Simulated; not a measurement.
# How the geometry moves the gap of HgS (Cinnabar)

How far does the choice of cell move the gap? The case is HgS (Cinnabar).

Calculated with an electronic-structure code; PBE, HSE06 and G0W0, plane waves, PAW.

### Step 1. Starting point

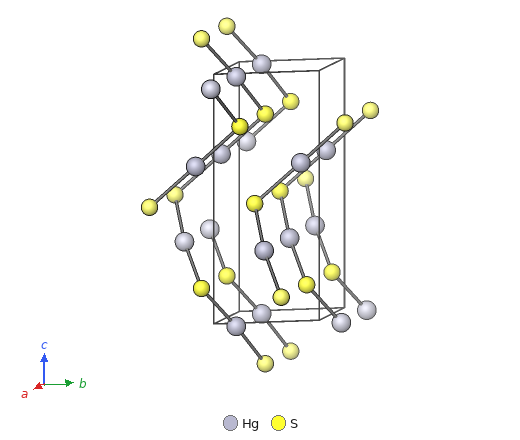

The cell as given, slightly off an axis (mercury light grey, sulfur yellow). 2×1×1 cells are drawn. Some periodic images of atoms are drawn too.

The cell and positions come from the Crystallography Open Database and are kept as given unless a step says otherwise. Spin-orbit coupling is left out unless a step names it. The default PAW set here is soft_2. Its files were made with PBE.

### Step 2. PBE bands at the given cell

Levels along a band path, at the cheap level, show where the edges lie and whether the meshes to come will hold them.

This step: DFT, PBE, plane waves, PAW.

input.yaml

```yaml
crystal:
  lattice:
    - [4.145, 0.0, 0.0]
    - [-2.0725, 3.5896752987, 0.0]
    - [0.0, 0.0, 9.496]
  atoms:
    - { symbol: Hg, position: [0.7198, 0.0, 0.6666666667] }
    - { symbol: Hg, position: [0.0, 0.7198, 0.3333333333] }
    - { symbol: Hg, position: [0.2802, 0.2802, 0.0] }
    - { symbol: S, position: [0.4889, 0.0, 0.1666666667] }
    - { symbol: S, position: [0.0, 0.4889, 0.8333333333] }
    - { symbol: S, position: [0.5111, 0.5111, 0.5] }
kpoints:
  mp_grid: { grid: [6, 6, 4] }
  band_path:
    path:
      - [[0.0, 0.0, 0.0], [0.5, 0.0, 0.0], [0.33333333, 0.33333333, 0.0], [0.0, 0.0, 0.0], [0.0, 0.0, 0.5], [0.5, 0.0, 0.5], [0.33333333, 0.33333333, 0.5], [0.0, 0.0, 0.5]]
      - [[0.5, 0.0, 0.5], [0.5, 0.0, 0.0]]
      - [[0.33333333, 0.33333333, 0.5], [0.33333333, 0.33333333, 0.0]]
    npoints: 10
hamiltonian:
  xc: pbe
scf:
  occupations: { method: fermi_dirac, width: 0.02 }
  n_extra_bands: 6
output:
  eigenvalues: true
  write_density: true
  write_potential: true
  elf: true
  volumetric_format: npy
```

On the command line:

```console
$ dft run input.yaml --threads 3 --pin off --max-ram 92160MiB --backend cuda --events-out ev --progress --plain --runs-dir out --devices 1 --max-vram 13GiB
```

Numbers of over 12 decimals in the logs are rounded to 6 here.

The log of the run:

```text
scf.n_extra_bands = 6 over 39 filled bands (N_el = 78.0): the run solves 45 bands
GPUs: using 1 of 1 available (devices: 1).
Engine: dft, x86_64-unknown-linux-gnu
Pseudopotentials: kind: paw
Pseudopotential: Hg, paw, valence charge 20, recommended cutoff 420 eV (normal), Hg.paw
Pseudopotential: S, paw, valence charge 6, recommended cutoff 420 eV (normal), S.paw
Functional definition: PBE
  parameter kappa = 0.804
  parameter beta = 0.066725
  exchange = pbe_x(kappa = kappa, mu = beta*pi^2/3)
  correlation = pbe_c(beta = beta)
device memory: the entry about to start is reckoned to put 2.1 GiB on a device that reports 25.8 GiB free (of which the cap on the GPU budget leaves the run 13.0 GiB)
GPU FFT provider: cuFFT
GPU libraries: cuBLAS 13.8.2, cuFFT 12.4.0, cuSOLVER 12.3.4
Crystal: 6 atoms, lattice volume = 141.293 Å³
Basis set: ecut = 420 eV, 2683 PW (Γ)
Bands: 45, of which v1, the nominal top of the filled ones, is band 39 counted from 1 (38 counted from 0)
Symmetry: 6 space group operations
Space group: P3221 (ITA 154), of the structure as read, at distance tolerance 5.2e-5 Å
k-points: 24 of 144 (time reversal used)
Non-local potential: Hg, projectors of the file, l = 0: 3, l = 1: 2, l = 2: 2, l = 3: 1
Non-local potential: S, projectors of the file, l = 0: 2, l = 1: 2, l = 2: 2
PAW form: soft (Blöchl's): semilocal exchange-correlation on the pseudo side does not see the compensation charge
PAW one-centre angular grid: Hg, 590 points (default); XC on 64 Gauss nodes
PAW one-centre angular grid: S, 110 points (default); XC on 64 Gauss nodes
Initial density: superposition of atomic densities (neutral atoms: chi_scale 0, normalization atom), corrected by the library's trained network
Initial wavefunctions: pseudopotential atomic-orbital guess
GPU buffer pool allocated for 57600 grid points (all kernels)
GPU transforms: local potential and band sums: pruned to the plane-wave sphere, on 27×27×64
Functional: x = pbe(κ = 0.804, μ = 0.219515), c = pbe(β = 0.066725)
SCF iter   1: F=—  HF=-44147.269114 eV  |F-HF|=—  |Δ(HF+E_count)|=         —  Δρ=1.49e-3  dr2=2.16e-3  ethr=1.77e-3  ⟨swp⟩=7.6  Hψ=4391  notcnv=0
preconditioner: auto → Resta (q_TF=auto, 2.471 Å⁻¹)  ε∞=6.6  [insulator: Δε(μ)=1.413 eV  Ē_g=9.672 eV  σ=0.020 eV  W_gap=1.00  n_scr=36 (ndim 8)  ℏωp=23.0 eV  f_vac=0.026  D(μ)=0.00/eV (n_scr^D=0)  ε∞_Penn≈6.6]
SCF iter   2: F=—  HF=-44147.270880 eV  |F-HF|=—  |Δ(HF+E_count)|=   1.77e-3  Δρ=7.57e-4  dr2=4.60e-4  ethr=2.76e-6  ⟨swp⟩=2.5  Hψ=2222  notcnv=0  defer=19
SCF iter   3: F=—  HF=-44147.271704 eV  |F-HF|=—  |Δ(HF+E_count)|=   8.24e-4  Δρ=1.67e-4  dr2=3.23e-5  ethr=5.89e-7  ⟨swp⟩=2.0  Hψ=1702  notcnv=0  defer=19
SCF iter   4: F=—  HF=-44147.272419 eV  |F-HF|=—  |Δ(HF+E_count)|=   7.15e-4  Δρ=4.04e-5  dr2=2.61e-6  ethr=4.14e-8  ⟨swp⟩=2.0  Hψ=1704  notcnv=0  defer=19
SCF iter   5: F=—  HF=-44147.272421 eV  |F-HF|=—  |Δ(HF+E_count)|=   1.22e-6  Δρ=1.19e-5  dr2=2.41e-7  ethr=3.35e-9  ⟨swp⟩=2.3  Hψ=1730  notcnv=0  defer=19
SCF iter   6: F=-44147.272421 eV  HF=-44147.272421 eV  |F-HF|=1.21e-8  |Δ(HF+E_count)|=   1.25e-7  Δρ=3.40e-6  dr2=1.92e-8  ethr=1.28e-10  ⟨swp⟩=7.5  Hψ=3080  notcnv=0
SCF 1 converged in 6 iterations: F = -44147.272421 eV  dr2 = 1.92e-8
[...]
device memory: the entry about to start is reckoned to put 2.4 GiB on a device that reports 25.8 GiB free (of which the cap on the GPU budget leaves the run 13.0 GiB)
NSCF: frozen V_eff on 93 k-points
SCF converged after 6 iterations
Free energy (F): -44147.272421 eV
Harris-Foulkes:  -44147.272421 eV  (|F-HF|=1.21e-8)
Internal energy: -44147.272421 eV  (E = F + TS)
E sigma→0 (E₀):  -44147.272421 eV
Fermi energy:    9.648524 eV
--- Per-component energies (eV) ---
  E_band       = -1423.340844
  E_kinetic    = 2130.964629
  E_local      = -9767.160818  (includes V_loc(G=0)·N_el)
  E_nonlocal   = 303.552009
  E_hartree    = 4147.620387
  E_xc         = -952.212988
  E_vxc        = -1048.658047  (∫ρ·V_xc dr)
  E_paw        = -31633.418500  (= ΣΔE_a)
  E_vpaw       = -1337.274508  (= ΣTr[D̂ρ^β])
  E_aug_tail   = 0.002792  (compensation charges beyond the density's cutoff)
  E_ewald      = -8376.619933
  E_smearing   = -0.000000  (= −TS)
  E_closure    = -0.000000  (closes the sum)
  Σ components = -44147.272421   (vs F -44147.272421, Δ=0.00e0)
--- Band table (eV; the first three rows and the last of 24) ---
  k-point 0: bands = [... 35 lower, 7.5240, 8.5759, 8.8955, 8.8955, 10.3435, 12.2858, 12.2858, 13.8294, ... 2 higher]
  k-point 1: bands = [... 35 lower, 7.6520, 8.7262, 8.8456, 8.9295, 10.6051, 11.9650, 12.0886, 13.7231, ... 2 higher]
  k-point 2: bands = [... 35 lower, 7.6164, 8.8232, 8.8916, 8.8916, 11.2639, 11.2639, 11.9392, 13.7466, ... 2 higher]
  k-point 23: bands = [... 35 lower, 6.8919, 6.9634, 6.9634, 8.3438, 11.6695, 12.3242, 12.3242, 13.8637, ... 2 higher]
```

It took 9.9 s on 1 × NVIDIA H100 80GB HBM3 (shared by 6 runs) with 3 threads of AMD EPYC 7R13 (Zen 3), shared host; peak memory 0.94 GiB.

This step gave:

```yaml
filled_bands: 39
gap: 1.414 eV
valence_top_at: k = (0.000, 0.000, 0.300)
conduction_bottom_at: Γ
least_direct_gap: 1.448 eV
```

The gap is indirect, with the least direct gap 0.03 eV higher.

### Step 3. The relaxed cell

Cell and ions were relaxed with PBE; that run is not shown. It left this cell:

Symmetry: P3_221, No. 154, trigonal system. The conventional cell has a = 4.451 Å, b = 4.451 Å, c = 9.762 Å, α = 90.00°, β = 90.00°, γ = 120.00°. Hg has 2 S at 2.37 Å nearest. Nearest to S lie 2 Hg at 2.37 Å. Farther neighbours and most contacts between anions are not listed.

### Step 4. PBE at the relaxed cell

The cell differs from the one that the last finished run ended in (a 4.145 → 4.451 Å, b 4.145 → 4.451 Å, c 9.496 → 9.762 Å).

input.yaml

```yaml
crystal:
  lattice:
    - [4.4514852354, 0.0, 0.0]
    - [-2.2257426177, 3.8550992984, 0.0]
    - [0.0, 0.0, 9.7619249778]
  atoms:
    - { symbol: Hg, position: [0.7678192697, 0.0, 0.6666666667] }
    - { symbol: Hg, position: [0.0, 0.7678192697, 0.3333333333] }
    - { symbol: Hg, position: [0.2321807303, 0.2321807303, 0.0] }
    - { symbol: S, position: [0.4484360069, 0.0, 0.1666666667] }
    - { symbol: S, position: [0.0, 0.4484360069, 0.8333333333] }
    - { symbol: S, position: [0.5515639931, 0.5515639931, 0.5] }
kpoints:
  mp_grid: { grid: [6, 6, 2] }
  band_path:
    path:
      - [[0.0, 0.0, 0.0], [0.5, 0.0, 0.0], [0.33333333, 0.33333333, 0.0], [0.0, 0.0, 0.0], [0.0, 0.0, 0.5], [0.5, 0.0, 0.5], [0.33333333, 0.33333333, 0.5], [0.0, 0.0, 0.5]]
      - [[0.5, 0.0, 0.5], [0.5, 0.0, 0.0]]
      - [[0.33333333, 0.33333333, 0.5], [0.33333333, 0.33333333, 0.0]]
    npoints: 10
hamiltonian:
  xc: pbe
scf:
  occupations: { method: fermi_dirac, width: 0.02 }
  n_extra_bands: 6
output:
  eigenvalues: true
```

The log of the run:

```text
[...]
GPUs: using 1 of 1 available (devices: 1).
[...]
GPU FFT provider: cuFFT
GPU libraries: cuBLAS 13.8.2, cuFFT 12.4.0, cuSOLVER 12.3.4
Crystal: 6 atoms, lattice volume = 167.524 Å³
Basis set: ecut = 420 eV, 3315 PW (Γ)
Bands: 45, of which v1, the nominal top of the filled ones, is band 39 counted from 1 (38 counted from 0)
[... 1 set-up line as in the run before ...]
[...]
--- Band table (eV; the first three rows and the last of 14) ---
  k-point 0: bands = [... 35 lower, 5.1240, 6.2470, 6.3095, 6.3095, 8.1553, 9.8538, 9.8538, 11.0380, ... 2 higher]
  k-point 1: bands = [... 35 lower, 5.1981, 6.2447, 6.3352, 6.3352, 8.9226, 8.9226, 9.5786, 10.9800, ... 2 higher]
  k-point 2: bands = [... 35 lower, 5.2627, 5.8615, 6.0729, 6.2691, 8.4992, 9.9898, 10.2247, 10.6543, ... 2 higher]
  k-point 13: bands = [... 35 lower, 4.6121, 5.1075, 5.1075, 5.8100, 9.5043, 9.8519, 9.8519, 11.2284, ... 2 higher]
[key lines of the parts left out:]
SCF converged after 6 iterations
Free energy (F): -44147.468178 eV
Fermi energy:    7.256273 eV
```

Elapsed: 5.8 s, on 1 × NVIDIA H100 80GB HBM3 (shared by 6 runs) with 3 threads; peak memory 0.92 GiB.

Numbers from this step:

```yaml
gap: 1.809 eV
valence_top_at: k = (0.000, 0.000, 0.350)
conduction_bottom_at: Γ
least_direct_gap: 1.846 eV
```

The gap is indirect, with the least direct gap 0.04 eV higher.

### Step 5. HSE06 at the relaxed cell

The screened hybrid is the usual rung above semilocal functionals: a quarter of exact exchange, cut off beyond a few ångström.

This step: DFT, HSE06, plane waves, PAW.

input.yaml, the sections that differ from step 4:

```yaml
kpoints:
  mp_grid: { grid: [6, 6, 2] }
  band_path:
    path:
      - [0.0, 0.0, 0.0]
      - [0.5, 0.0, 0.0]
      - [0.33333333, 0.33333333, 0.0]
      - [0.0, 0.0, 0.5]
      - [0.5, 0.0, 0.5]
      - [0.33333333, 0.33333333, 0.5]
      - [0.0, 0.0, 0.3]
      - [0.0, 0.0, 0.35]
    npoints: 1
hamiltonian:
  xc: hse06
scf:
  occupations: { method: fixed }
  n_extra_bands: 6
# crystal, output: as in step 4
```

The log of the run:

```text
[...]
GPUs: using 1 of 1 available (devices: 1).
[...]
davidson cushion auto → on  (no smearing: the cushion is to keep the highest requested band from converging to the state above it; pin scf.eigensolver.cushion to override)
[...]
GPU FFT provider: cuFFT
GPU libraries: cuBLAS 13.8.2, cuFFT 12.4.0, cuSOLVER 12.3.4
Crystal: 6 atoms, lattice volume = 167.524 Å³
Basis set: ecut = 420 eV, 3315 PW (Γ)
[...]
Fermi energy:    5.633320 eV
[...]
--- Band table (eV; the first three rows and the last of 14) ---
  k-point 0: bands = [... 35 lower, 4.4778, 5.5202, 5.6125, 5.6125, 8.4028, 10.2017, 10.2017, 11.6004, ... 2 higher]
  k-point 1: bands = [... 35 lower, 4.5693, 5.5460, 5.6333, 5.6333, 9.2844, 9.2844, 9.8312, 11.6365, ... 2 higher]
  k-point 2: bands = [... 35 lower, 4.6332, 5.1408, 5.3491, 5.5713, 8.8157, 10.4707, 10.6856, 11.0754, ... 2 higher]
  k-point 13: bands = [... 35 lower, 3.9154, 4.3341, 4.3341, 5.1261, 9.9286, 10.3577, 10.3577, 11.5837, ... 2 higher]
[key lines of the parts left out:]
Free energy (F): -44159.047487 eV
```

It took 33 s on 1 × NVIDIA H100 80GB HBM3 (shared by 6 runs) with 3 threads; peak memory 1.5 GiB.

Numbers from this step:

```yaml
gap: 2.754 eV
valence_top_at: k = (0.000, 0.000, 0.300)
conduction_bottom_at: Γ
least_direct_gap: 2.790 eV
```

The gap stands +0.95 eV against PBE.

### Step 6. G0W0 at the relaxed cell

G0W0 replaces the xc potential by the self-energy, built once from these orbitals. Only a window of levels is corrected, while the sums run over the empty bands that the input names.

This step: G0W0 on PBE, plane waves, PAW.

input.yaml, as its differences from that of step 5:

```diff
@@ -14,19 +14,11 @@
   mp_grid: { grid: [6, 6, 2] }
-  band_path:
-    path:
-      - [0.0, 0.0, 0.0]
-      - [0.5, 0.0, 0.0]
-      - [0.33333333, 0.33333333, 0.0]
-      - [0.0, 0.0, 0.5]
-      - [0.5, 0.0, 0.5]
-      - [0.33333333, 0.33333333, 0.5]
-      - [0.0, 0.0, 0.3]
-      - [0.0, 0.0, 0.35]
-    npoints: 1
 hamiltonian:
-  xc: hse06
+  xc: pbe
 scf:
   occupations: { method: fixed }
-  n_extra_bands: 6
-output:
-  eigenvalues: true
+gw:
+  n_empty_bands: 500
+  ecut_chi: 120
+  qp_bands: [v2, c2]
+  qp_kpoints: band_edges
+  screening: { model: contour_deformation }
```

The log of the run:

```text
GPUs: using 1 of 1 available (devices: 1).
[...]
GPU FFT provider: cuFFT
GPU libraries: cuBLAS 13.8.2, cuFFT 12.4.0, cuSOLVER 12.3.4
Crystal: 6 atoms, lattice volume = 167.524 Å³
Basis set: ecut = 420 eV, 3315 PW (Γ)
Bands: 47, of which v1, the nominal top of the filled ones, is band 39 counted from 1 (38 counted from 0)
[... 1 set-up line as in the run before ...]
[...]
k-points: 14 of 72 (time reversal used)
[...]
1    41      8.9226   -13.1280    -3.3944   -16.9425  0.7683     9.3451     9.3426  root
[...]
12    38      5.7811   -19.3031     2.4081   -16.2158  0.7334     5.0912     5.1019  root
    12    39      5.7811   -19.3031     2.4081   -16.2158  0.7334     5.0912     5.1019  root
    12    40      9.2985   -10.0704    -3.7933   -14.2584  0.7808     9.6956     9.6932  root
    12    41      9.3863   -10.1680    -3.8090   -14.4144  0.7738     9.8268     9.8237  root
[key lines of the parts left out:]
SCF converged after 6 iterations
Free energy (F): -44147.468178 eV
Fermi energy:    6.335171 eV
```

Wall time 78 s (1 × NVIDIA H100 80GB HBM3 (shared by 6 runs) with 3 threads); peak memory 2.1 GiB.

Numbers from this step:

* bands summed: 539
* RPA ε∞ on this mesh (eigenvalues): 5.267, 5.267, 7.453
* plane waves in the screening matrix: 485
* G0W0 gap on the mesh: 2.833 eV
* k of the valence top: 0, 0, -0.5
* k of the conduction bottom: 0, 0, 0
* starting gap on the mesh: 1.820 eV
* least direct G0W0 gap on the computed points: 2.852 eV

The gap on the mesh goes from 1.82 eV to 2.83 eV, a correction of +1.01 eV. Between the two edge states, bare exchange in place of the xc potential would open the gap by 6.37 eV, and correlation takes back 5.36 eV.

### Step 7. G0W0 at the given cell

input.yaml

```yaml
crystal:
  lattice:
    - [4.145, 0.0, 0.0]
    - [-2.0725, 3.5896752987, 0.0]
    - [0.0, 0.0, 9.496]
  atoms:
    - { symbol: Hg, position: [0.7198, 0.0, 0.6666666667] }
    - { symbol: Hg, position: [0.0, 0.7198, 0.3333333333] }
    - { symbol: Hg, position: [0.2802, 0.2802, 0.0] }
    - { symbol: S, position: [0.4889, 0.0, 0.1666666667] }
    - { symbol: S, position: [0.0, 0.4889, 0.8333333333] }
    - { symbol: S, position: [0.5111, 0.5111, 0.5] }
kpoints:
  mp_grid: { grid: [6, 6, 2] }
hamiltonian:
  xc: pbe
scf:
  occupations: { method: fixed }
gw:
  n_empty_bands: 421
  ecut_chi: 120
  qp_bands: [v2, c2]
  qp_kpoints: band_edges
  screening: { model: contour_deformation }
```

The log of the run:

```text
GPUs: using 1 of 1 available (devices: 1).
[...]
GPU FFT provider: cuFFT
GPU libraries: cuBLAS 13.8.2, cuFFT 12.4.0, cuSOLVER 12.3.4
Crystal: 6 atoms, lattice volume = 141.293 Å³
Basis set: ecut = 420 eV, 2683 PW (Γ)
Bands: 47, of which v1, the nominal top of the filled ones, is band 39 counted from 1 (38 counted from 0)
[... 1 set-up line as in the run before ...]
[...]
k-points: 14 of 72 (time reversal used)
[...]
1    41     11.2644   -13.4965    -3.5236   -17.3633  0.7713    11.6092    11.6076  root
[...]
12    38      8.1071   -20.1181     2.3241   -17.2394  0.7446     7.5464     7.5526  root
    12    39      8.1071   -20.1181     2.3241   -17.2394  0.7446     7.5464     7.5526  root
    12    40     11.3863   -10.5170    -3.8129   -14.6247  0.7860    11.6822    11.6811  root
    12    41     11.7091   -10.4553    -3.8843   -14.6674  0.7765    12.0385    12.0369  root
[key lines of the parts left out:]
SCF converged after 6 iterations
Free energy (F): -44147.268770 eV
Fermi energy:    8.896247 eV
```

Elapsed: 46 s, on 1 × NVIDIA H100 80GB HBM3 (shared by 6 runs) with 3 threads; peak memory 1.8 GiB; 74 s of CPU time.

Numbers from this step:

| Property | Result |
| --- | --- |
| bands summed | 460 |
| RPA ε∞ on this mesh (eigenvalues) | 7.301, 7.301, 9.547 |
| plane waves in the screening matrix | 425 |
| G0W0 gap on the mesh | 2.225 eV |
| k of the valence top | 0, 0, 0 |
| k of the conduction bottom | 0, 0, 0 |
| starting gap on the mesh | 1.448 eV |
| least direct G0W0 gap on the computed points | 2.225 eV |

The gap on the mesh goes from 1.45 eV to 2.22 eV, a correction of +0.78 eV. Between the two edge states, bare exchange in place of the xc potential would open the gap by 5.83 eV, and correlation takes back 5.06 eV. The start differs from the 1.41 eV found before because this mesh misses an edge.

### Step 8. Together

G0W0 rows are gaps on the mesh, lowered by the amount that the mesh misses the start's edges, a rough step that assumes the same correction there.

```
   level  given cell (eV)  relaxed cell (eV)  change (eV)
     PBE             1.41               1.81        +0.39
   HSE06                -               2.75            -
G0W0@PBE             2.19               2.82        +0.63
```

### Step 9. Summary of results

```yaml
volume_change: +18.6 %
pbe_given_cell: 1.41 eV
pbe_relaxed_cell: 1.81 eV
hse06_relaxed_cell: 2.75 eV
g0w0_pbe_relaxed_cell: 2.82 eV
g0w0_pbe_given_cell: 2.19 eV
known_limits: not at the basis limit; no spin-orbit coupling
```

What this shows: Relaxation changes the volume by +18.6 % and the gap by +0.39 eV (PBE) and +0.63 eV (G0W0@PBE). Bands and cutoff are finite, so the gap is not at the basis limit. The miss can reach some tenths of an eV and take either sign; the mesh is an error of its own. The many-body steps are scalar-relativistic: spin-orbit coupling is not in them.

[Paths, hosts, dates, memory and timing lines, banners, echoed tables and standing remarks are left out of the program output.]

[Logs are printed without paths, hosts, clocks, repeated set-up lines and the standing remarks that a program may print on its own settings, such as how far it seeks lower states.]

[Runs of the session that timed out or met a known fault of the program may be left out.]

[Cells called generated may have been cut or substituted from an entry of the Crystallography Open Database or the Materials Project.]

[Hosts, paths, dates, database ids (printed as entryN), source tags and the programs' standing remarks are cut or masked in the printed files.]
